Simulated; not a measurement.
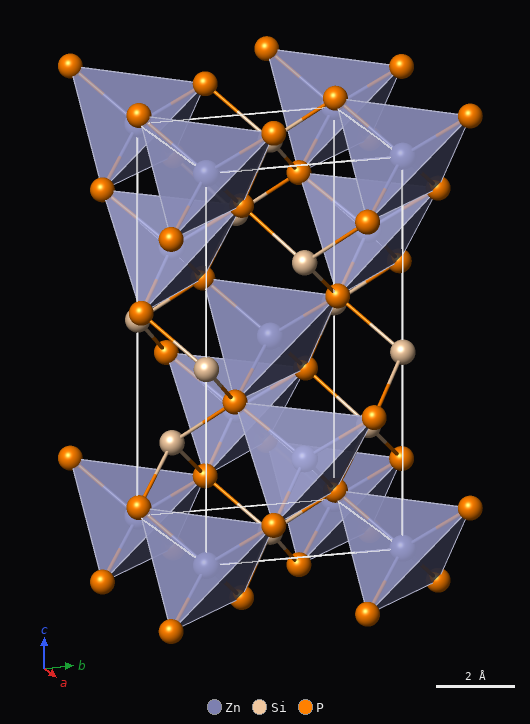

This polyhedral model is shown slightly off an axis. The wireframe shows the conventional unit cell. Some neighbours outside the box are added.

ZnSiP2, chalcopyrite, space group I-42d (No. 122), a = 5.376 Å, b = 5.376 Å, c = 10.468 Å, α = 90.00°, β = 90.00°, γ = 90.00°. Starting structure: a structure listed in the Materials Project. Earlier steps of the study, as a rule a relaxation of our own, may have changed the cell and positions, so they can lie some per cent off the listed ones. It went into a calculation with the program.

This one geometry was computed with an electronic-structure code (DFT, plane waves, PAW) at four levels of theory: HSE06, PBE, PBE0 and r2SCAN. It was relaxed beforehand with r2SCAN.

Question: Which level gives the highest pressure at this volume, and what does that say about its equilibrium volume?

Answer: Highest: PBE (2.0 GPa), which points to the largest equilibrium volume. Lowest, with the smallest volume: r2SCAN (0.0 GPa). Levels within 0.5 GPa of each other can't be told apart.

Question: How does the band gap change with the level of theory?

Answer: PBE: a gap of 1.31 eV, direct; r2SCAN: a gap of 1.56 eV, direct; HSE06: a gap of 1.99 eV, direct; PBE0: a gap of 2.66 eV, direct.

Question: Collect the results in a table.

Answer:
| level | cutoff (eV) | k-mesh of the run's cell | gap (eV) | pressure (GPa) |
| --- | --- | --- | --- | --- |
| HSE06 | 420 | 4×4×4 | 1.99 | 0.7 |
| PBE | 420 | 6×6×6 | 1.31 | 2.0 |
| PBE0 | 420 | 4×4×4 | 2.66 | 0.5 |
| r2SCAN | 500 | 6×6×6 | 1.56 | 0.0 |

Gaps are taken on the k-mesh or band path of each run.

Wall-clock times with 8 atoms in the input: PBE band structure, 10 s; r2SCAN single point, 11 s; HSE06 single point, 2.2 min; PBE0 single point, 2.2 min. They ran on 4 threads of Arm Neoverse V2. Launch command: `dft run input.yaml --threads 4 --pin off --max-ram 5529MiB --backend cpu --events-out ev --progress --plain --runs-dir out`. Each time covers all that its run computed. The hosts were shared, so the times are rough. The program was a development build.
